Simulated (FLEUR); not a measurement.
## FeS2 (Marcasite): parallel and opposed starts

Does FeS2 (Marcasite) prefer parallel or opposed moments?

Calculated with FLEUR MaX-R8.1; PBEsol; all-electron FLAPW, Dirac cores, scalar-relativistic bands.

The database entry behind the starting cell differs from later determinations by our own check (an axis about 0.6 % short against later determinations), so it need not match the best structure at ambient conditions.

**1. The structure**

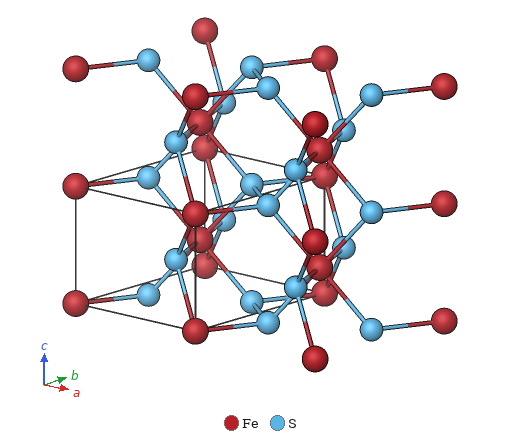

The cell as given, from a free direction (iron red, sulfur blue). 2×1×2 cells are drawn. Some periodic images of atoms are drawn too.

Structure file:

```xyz
6
Lattice="4.4400 0.0000 0.0000 0.0000 5.3900 0.0000 0.0000 0.0000 3.3700" Properties=species:S:1:pos:R:3 pbc="T T T"
Fe    0.0000    0.0000    0.0000
Fe    2.2200    2.6950    1.6850
S     0.9013    2.0212    0.0000
S     1.3187    4.7162    1.6850
S     3.5387    3.3687    0.0000
S     3.1213    0.6737    1.6850
```

**2. Start 1: ferro ++**

The parallel start is the test of whether parallel moments hold.

inpgen writes inp.xml from crystal.txt; cutoffs, mixing, functional, smearing and local orbitals are then set in the file. The k list default-1 (kpts.xml, not shown) is a Γ-centred 6×6×6 mesh; where the ranks do not divide the number of points, some are split in two of half the weight.

inp.xml

```
<?xml version="1.0" encoding="UTF-8" standalone="no"?>
<fleurInput fleurInputVersion="0.39">
   <comment>
      FeS2
   </comment>
   <calculationSetup>
      <cutoffs Kmax="4.4" Gmax="13.2" GmaxXC="13.2" numbands="0"/>
      <scfLoop itmax="130" minDistance="0.00002" maxIterBroyd="15" imix="Anderson" alpha="0.05" precondParam="0.0" spinf="2.0" sdNocoIR="T"/>
      <coreElectrons ctail="T" frcor="F" kcrel="0" coretail_lmax="0"/>
      <xcFunctional name="PBEs" relativisticCorrections="F"/>
      <magnetism jspins="2"/>
      <soc l_soc="F" theta="0.0" phi="0.0" spav="F"/>
      <expertModes spex="0" secvar="F"/>
      <geometryOptimization l_f="F" forcealpha="1.0" forcemix="BFGS" epsdisp="0.00001" epsforce="0.00001"/>
      <ldaU l_linMix="F" mixParam="0.05" spinf="1.0"/>
   </calculationSetup>
   <cell>
      <bzIntegration valenceElectrons="56.0" mode="hist" fermiSmearingEnergy="0.00293995">
         <kPointListSelection listName="default-1"/>
         <xi:include xmlns:xi="http://www.w3.org/2001/XInclude" href="kpts.xml"> </xi:include>
      </bzIntegration>
      <xi:include xmlns:xi="http://www.w3.org/2001/XInclude" href="sym.xml"> </xi:include>
      <bulkLattice scale="1.0">
         <bravaisMatrix>
            <row-1>    8.3903839932240007     0.0000000000000000     0.0000000000000000</row-1>
            <row-2>    0.0000000000000000    10.1856238115939988     0.0000000000000000</row-2>
            <row-3>    0.0000000000000000     0.0000000000000000     6.3683770399019997</row-3>
         </bravaisMatrix>
      </bulkLattice>
   </cell>
   <atomSpecies>
      <species name="Iron (Fe) 4.000" element="Fe" atomicNumber="26">
         <mtSphere radius="2.47" gridPoints="817" logIncrement="0.015"/>
         <atomicCutoffs lmax="10" lnonsphr="8"/>
         <electronConfig flipSpins="F">
            <coreConfig>(1s1/2) (2s1/2) (2p1/2) (2p3/2)</coreConfig>
            <valenceConfig>(3s1/2) (3p1/2) (3p3/2) (4s1/2) (3d3/2) (3d5/2)</valenceConfig>
            <stateOccupation state="(3d3/2)" spinUp="2.0" spinDown="0.4"/>
            <stateOccupation state="(3d5/2)" spinUp="3.0" spinDown="0.6"/>
         </electronConfig>
         <energyParameters s="4" p="4" d="3" f="4"/>
         <lo type="SCLO" l="0" n="3" eDeriv="0"/>
         <lo type="SCLO" l="1" n="3" eDeriv="0"/>
      </species>
      <species name="Sulfur (S)" element="S" atomicNumber="16">
         <mtSphere radius="1.61" gridPoints="533" logIncrement="0.021"/>
         <atomicCutoffs lmax="6" lnonsphr="4"/>
         <electronConfig flipSpins="F">
            <coreConfig>(1s1/2) (2s1/2) (2p1/2) (2p3/2)</coreConfig>
            <valenceConfig>(3s1/2) (3p1/2) (3p3/2)</valenceConfig>
            <stateOccupation state="(3p1/2)" spinUp="0.666667" spinDown="0.666667"/>
            <stateOccupation state="(3p3/2)" spinUp="1.333333" spinDown="1.333333"/>
         </electronConfig>
         <energyParameters s="3" p="3" d="3" f="4"/>
      </species>
   </atomSpecies>
   <atomGroups>
      <atomGroup species="Iron (Fe) 4.000">
         <relPos label="                   1">.0000000000 .0000000000 .0000000000</relPos>
         <relPos label="                   2">1.000/2.000 1.000/2.000 1.000/2.000</relPos>
         <force calculate="T" relaxXYZ="TTT"/>
      </atomGroup>
      <atomGroup species="Sulfur (S)">
         <relPos label="                   3">.2030000000 3.000/8.000 .0000000000</relPos>
         <relPos label="                   4">.2970000000 -1.000/8.000 1.000/2.000</relPos>
         <relPos label="                   5">-.2030000000 -3.000/8.000 .0000000000</relPos>
         <relPos label="                   6">-.2970000000 1.000/8.000 1.000/2.000</relPos>
         <force calculate="T" relaxXYZ="TTT"/>
      </atomGroup>
   </atomGroups>
   <output dos="F" band="F" slice="F">
      <bandDOS minEnergy="-.5*Htr" maxEnergy="0.5*Htr" sigma="0.015" storeEVData="T"/>
      <plotting iplot="0" polar="F">
         <plot TwoD="T" vec1="  1.0  0.0  0.0" vec2="  0.0  1.0  0.0" vec3="  0.0  0.0  1.0" zero="  0.0  0.0  0.0" file="plot"/>
      </plotting>
      <moessbauerParams electricFieldGradient="F" isomerShift="F" coreHyperfine="F" valenceHyperfine="F"/>
   </output>
</fleurInput>
```

crystal.txt

```
FeS2
&input film=F cartesian=F /
4.44000000000  0.00000000000  0.00000000000
0.00000000000  5.39000000000  0.00000000000
0.00000000000  0.00000000000  3.37000000000
1.8897261246
1.0 1.0 1.0

6
26 0.00000000000  0.00000000000  0.00000000000 : 4.000
26 0.50000000000  0.50000000000  0.50000000000 : 4.000
16 0.20300000000  0.37500000000  0.00000000000
16 0.29700000000  0.87500000000  0.50000000000
16 0.79700000000  0.62500000000  0.00000000000
16 0.70300000000  0.12500000000  0.50000000000

&kpt div1=6 div2=6 div3=6 gamma=T /
```

Run with:

```
OMP_NUM_THREADS=1 inpgen -f crystal.txt > inpgen.log  # inp.xml is then edited as shown
OMP_NUM_THREADS=1 mpirun -n 4 fleur_MPI > fleur.log
```

Log:

```text
Welcome to FLEUR        (www.flapw.de)
      MaX-Release 8.1          (www.max-centre.eu)

 ========== k-point set info ==========
 Selected k-point list: default-1
 k-point list type: mesh
 6 x 6 x 6
 Number of k points: 64

 ------------Calculation Setup---------------------------
 Number of MPI-tasks      :            4
 Number of PE/node        :            4
 Number of OMP-threads    :            1
 k-points in parallel     :            4
 pe's per k-point         :            1
 No of k-point loops      :           16
 Eigenvalue solver        :       lapack
 Number of basis functions:          828
 Approximate size of matrices (H+S) per k-point:         0.010 GB
 --------------------------------------------------------
 Iteration:     1   Distance:      34.00456612 me/bohr^3
 Iteration:     2   Distance:      32.06070082 me/bohr^3
 Iteration:     3   Distance:      23.07154102 me/bohr^3
 Iteration:     4   Distance:      17.79631975 me/bohr^3
 Iteration:     5   Distance:      17.06256979 me/bohr^3
 Iteration:     6   Distance:      18.21666530 me/bohr^3
 Iteration:     7   Distance:      11.90230123 me/bohr^3
 Iteration:     8   Distance:       6.31494268 me/bohr^3
 Iteration:     9   Distance:       5.79322429 me/bohr^3
 Iteration:    10   Distance:      14.09938131 me/bohr^3
[... 12 iterations left out ...]
 Iteration:    23   Distance:       0.01358732 me/bohr^3
 Iteration:    24   Distance:       0.00773559 me/bohr^3
 Iteration:    25   Distance:       0.00364603 me/bohr^3
 Iteration:    26   Distance:       0.00054153 me/bohr^3
 Iteration:    27   Distance:       0.00056996 me/bohr^3
 Iteration:    28   Distance:       0.00021323 me/bohr^3
 Iteration:    29   Distance:       0.00003737 me/bohr^3
 Iteration:    30   Distance:       0.00003409 me/bohr^3
 Iteration:    31   Distance:       0.00002934 me/bohr^3
 Iteration:    32   Distance:       0.00000983 me/bohr^3

 ********************************************************************
 Run finished successfully
 Stop message:
   all done
 ********************************************************************

--- out.xml (last complete iteration) ---
<iteration numberForCurrentRun="   32" overallNumber="   32">
         <energyParameters units="Htr">
            <atomicEP atomType="1" spin="1" branch="4s" branchLowest="-2.80" branchHighest="1.52" value="0.1661920815"/>
            <atomicEP atomType="1" spin="1" branch="4p" branchLowest="-1.56" branchHighest="2.05" value="0.2928494571"/>
            <atomicEP atomType="1" spin="1" branch="3d" branchLowest="-9.99" branchHighest="0.43" value="0.3047326675"/>
            <atomicEP atomType="1" spin="1" branch="4f" branchLowest="-9.99" branchHighest="3.17" value="0.6015182728"/>
            <loAtomicEP atomType="1" spin="1" branch="3s" branchLowest="-29.46" branchHighest="-2.80" value="-2.8083862831"/>
            <loAtomicEP atomType="1" spin="1" branch="3p" branchLowest="-25.01" branchHighest="-1.56" value="-1.5678902648"/>
            <atomicEP atomType="2" spin="1" branch="3s" branchLowest="-7.21" branchHighest="2.07" value="-0.4244296547"/>
            <atomicEP atomType="2" spin="1" branch="3p" branchLowest="-5.19" branchHighest="2.64" value="-0.2225027978"/>
            <atomicEP atomType="2" spin="1" branch="3d" branchLowest="-9.99" branchHighest="2.95" value="-0.0286456612"/>
            <atomicEP atomType="2" spin="1" branch="4f" branchLowest="-9.99" branchHighest="6.88" value="0.1343640304"/>
            <atomicEP atomType="1" spin="2" branch="4s" branchLowest="-2.80" branchHighest="1.52" value="0.1661920812"/>
            <atomicEP atomType="1" spin="2" branch="4p" branchLowest="-1.56" branchHighest="2.05" value="0.2928494559"/>
            <atomicEP atomType="1" spin="2" branch="3d" branchLowest="-9.99" branchHighest="0.43" value="0.3047326660"/>
            <atomicEP atomType="1" spin="2" branch="4f" branchLowest="-9.99" branchHighest="3.17" value="0.6015182709"/>
            <loAtomicEP atomType="1" spin="2" branch="3s" branchLowest="-29.46" branchHighest="-2.80" value="-2.8083862871"/>
            <loAtomicEP atomType="1" spin="2" branch="3p" branchLowest="-25.01" branchHighest="-1.56" value="-1.5678902684"/>
            <atomicEP atomType="2" spin="2" branch="3s" branchLowest="-7.21" branchHighest="2.07" value="-0.4244296484"/>
            <atomicEP atomType="2" spin="2" branch="3p" branchLowest="-5.19" branchHighest="2.64" value="-0.2225027913"/>
            <atomicEP atomType="2" spin="2" branch="3d" branchLowest="-9.99" branchHighest="2.95" value="-0.0286456546"/>
            <atomicEP atomType="2" spin="2" branch="4f" branchLowest="-9.99" branchHighest="6.88" value="0.1343640370"/>
         </energyParameters>
         <bandgap value="0.8226376682" units="eV"/>
         <sumValenceSingleParticleEnergies value="-23.3729299922" units="Htr"/>
         <FermiEnergy value="0.3814240756" units="Htr"/>
         <valenceDensity>
            <mtCharges spin="1">
               <mtCharge atomType="1" total="7.9729527" s="1.2382711" p="3.3578761" d="3.3156014" f="0.0461144"/>
               <mtCharge atomType="2" total="1.2338811" s="0.4755177" p="0.7286373" d="0.0282797" f="0.0012795"/>
            </mtCharges>
            <mtCharges spin="2">
               <mtCharge atomType="1" total="7.9729528" s="1.2382711" p="3.3578761" d="3.3156015" f="0.0461144"/>
               <mtCharge atomType="2" total="1.2338811" s="0.4755177" p="0.7286373" d="0.0282797" f="0.0012795"/>
            </mtCharges>
            <spinDependentCharge spin="1" total="28.0000000" interstitial="7.1185700" mtSpheres="20.8814300"/>
            <spinDependentCharge spin="2" total="28.0000000" interstitial="7.1185700" mtSpheres="20.8814300"/>
            <totalCharge value="55.9999999999"/>
         </valenceDensity>
         <coreStates atomType="     1" atomicNumber=" 26" spin="1" kinEnergy="    574.1276261069" eigValSum="   -360.7620112653" lostElectrons=" 0.000000">
            <state n="1" l="0" j="0.5" energy="-256.2566749754" weight="1.0000000000"/>
            <state n="2" l="0" j="0.5" energy="-29.4558419538" weight="1.0000000000"/>
            <state n="2" l="1" j="0.5" energy="-25.3218103524" weight="1.0000000000"/>
            <state n="2" l="1" j="1.5" energy="-24.8638419918" weight="2.0000000000"/>
         </coreStates>
         <coreStates atomType="     1" atomicNumber=" 26" spin="2" kinEnergy="    574.1276260916" eigValSum="   -360.7620112775" lostElectrons=" 0.000000">
            <state n="1" l="0" j="0.5" energy="-256.2566749765" weight="1.0000000000"/>
            <state n="2" l="0" j="0.5" energy="-29.4558419567" weight="1.0000000000"/>
            <state n="2" l="1" j="0.5" energy="-25.3218103551" weight="1.0000000000"/>
            <state n="2" l="1" j="1.5" energy="-24.8638419946" weight="2.0000000000"/>
         </coreStates>
         <coreStates atomType="     2" atomicNumber=" 16" spin="1" kinEnergy="    193.4622874497" eigValSum="   -110.5296474707" lostElectrons=" 0.001719">
            <state n="1" l="0" j="0.5" energy="-87.7123805307" weight="1.0000000000"/>
            <state n="2" l="0" j="0.5" energy="-7.2180773117" weight="1.0000000000"/>
            <state n="2" l="1" j="0.5" energy="-5.2306019146" weight="1.0000000000"/>
            <state n="2" l="1" j="1.5" energy="-5.1842938569" weight="2.0000000000"/>
         </coreStates>
         <coreStates atomType="     2" atomicNumber=" 16" spin="2" kinEnergy="    193.4622874485" eigValSum="   -110.5296474706" lostElectrons=" 0.001719">
            <state n="1" l="0" j="0.5" energy="-87.7123805305" weight="1.0000000000"/>
            <state n="2" l="0" j="0.5" energy="-7.2180773120" weight="1.0000000000"/>
            <state n="2" l="1" j="0.5" energy="-5.2306019145" weight="1.0000000000"/>
            <state n="2" l="1" j="1.5" energy="-5.1842938568" weight="2.0000000000"/>
         </coreStates>
         <allElectronCharges>
            <spinDependentCharge spin="1" total="58.0000000" interstitial="7.1252808" mtSpheres="50.8747192"/>
            <spinDependentCharge spin="2" total="58.0000000" interstitial="7.1252807" mtSpheres="50.8747193"/>
            <totalCharge value="115.9999999703"/>
         </allElectronCharges>
         <magneticMomentsInMTSpheres units="muBohr">
            <globalMagMoment atomType="1" vec="0.00000   0.00000   0.00000"/>
            <localMagMoment atomType="1" vec="0.00000   0.00000   0.00000"/>
            <globalMagMoment atomType="2" vec="0.00000   0.00000   0.00000"/>
            <localMagMoment atomType="2" vec="0.00000   0.00000   0.00000"/>
         </magneticMomentsInMTSpheres>
         <moessbauerParams unitsHFF="kG" unitsIS="e/bohr^3" unitsEFG="Htr/bohr^2">
         </moessbauerParams>
         <totalEnergy value="    -4137.7049017188" units="Htr">
            <sumOfEigenvalues value="    -2350.6581548429">
               <coreElectrons value="-2327.2852248508"/>
               <valenceElectrons value="-23.3729299922"/>
            </sumOfEigenvalues>
            <densityCoulombPotentialIntegral value="-6254.7750060017"/>
            <densityEffectivePotentialIntegral value="-6528.9465524474"/>
            <chargeDenXCDenIntegral value="-209.6362720756"/>
            <FockExchangeEnergyValence value="0.0000000000"/>
            <FockExchangeEnergyCore value="0.0000000000"/>
            <atomTypeDependentContributions atomType="1">
               <electronNucleiInteractionDifferentMTs value="3050.9152224368"/>
               <MadelungTerm value="-9.1060976188"/>
            </atomTypeDependentContributions>
            <atomTypeDependentContributions atomType="2">
               <electronNucleiInteractionDifferentMTs value="1852.4426858410"/>
               <MadelungTerm value="-66.5055183503"/>
            </atomTypeDependentContributions>
            <tkbTimesEntropy value="0.0000393511"/>
            <freeEnergy value="-4137.7049410700"/>
            <extrapolationTo0K value="-4137.7049213944"/>
         </totalEnergy>
         <densityConvergence units="me/bohr^3">
            <chargeDensity spin="1" distance="0.0000072377"/>
            <chargeDensity spin="2" distance="0.0000063556"/>
            <overallChargeDensity distance="0.0000094250"/>
            <spinDensity distance="0.0000098349"/>
         </densityConvergence>
      </iteration>
```

The job ended after 4.2 min (4 MPI ranks of AMD EPYC 7R13 (Zen 3), shared host; peak memory 0.44 GiB; 17 min of CPU time).

The spin moment in the muffin-tin sphere vanishes on all atoms.

This step gave:

| Quantity | Value |
| --- | --- |
| free energy | -112592.6873 eV |
| program's band gap on this mesh (in a metal only a level spacing) | 0.8226 eV |
| final state | non-magnetic |

After 32 cycles the seed has died away: no moment is left.

(Continued in part 2 of 2.)

[Logs and program files are shortened in this print: banners, set-up blocks, solver, clock and traceback lines can be left out without a mark of their own.]

[Logs are printed without paths, hosts, clocks, repeated set-up lines and the standing remarks that a program may print on its own settings, such as how far it seeks lower states.]

[Hosts, paths, dates, database ids (printed as entryN), source tags and the programs' standing remarks are cut or masked in the printed files.]

[Where a cell is said to come from a database of computed structures, the database is the Materials Project.]
